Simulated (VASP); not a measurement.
# Electron bands of H₂ under strain

H₂ (space group I4/mmm, No. 139), with a = 3.383 Å and c = 4.117 Å. Computed with PBEsol in VASP (12 × 12 × 12 k-points). Changes of the cell edges count from the unstrained cell. Each panel has its zero at its own valence-band top.

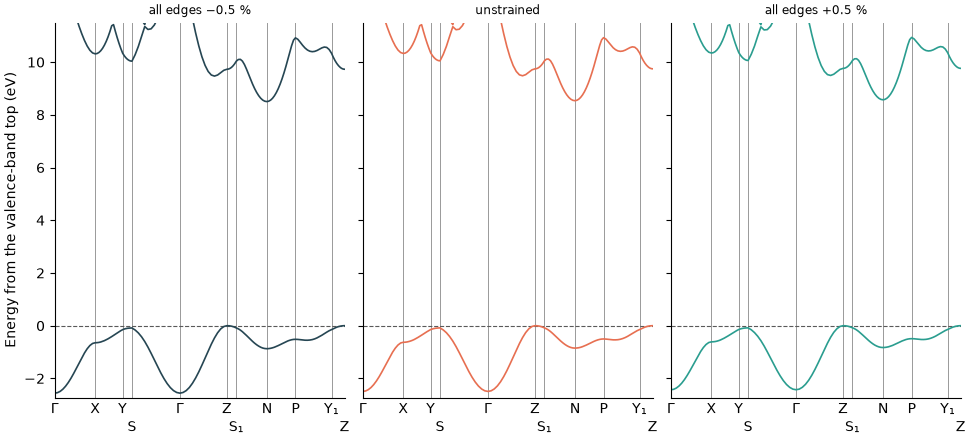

| cell | gap on the path (eV) | smallest vertical gap (eV) | valence top | conduction bottom |
| --- | --- | --- | --- | --- |
| all edges −0.5 % | 8.50 | 9.38 | Z | N |
| unstrained | 8.54 | 9.39 | Z | N |
| all edges +0.5 % | 8.57 | 9.40 | Z | N |

The gap on this path is largest at all edges +0.5 %, 8.57 eV, and smallest at all edges −0.5 %, 8.50 eV. PBEsol as a rule gives too small a gap, so the measured one is probably larger. The structure is taken as given: this run doesn't tell whether it is the form that the compound takes at room conditions.

Wall times of the underlying runs (VASP, SCF and bands, PBEsol, H, 2 atoms, k-mesh 12×12×12, cutoff 400 eV): 2 runs, 4 to 4.4 s each, on 4 MPI ranks of Intel Xeon 6975P-C (Granite Rapids), shared host.
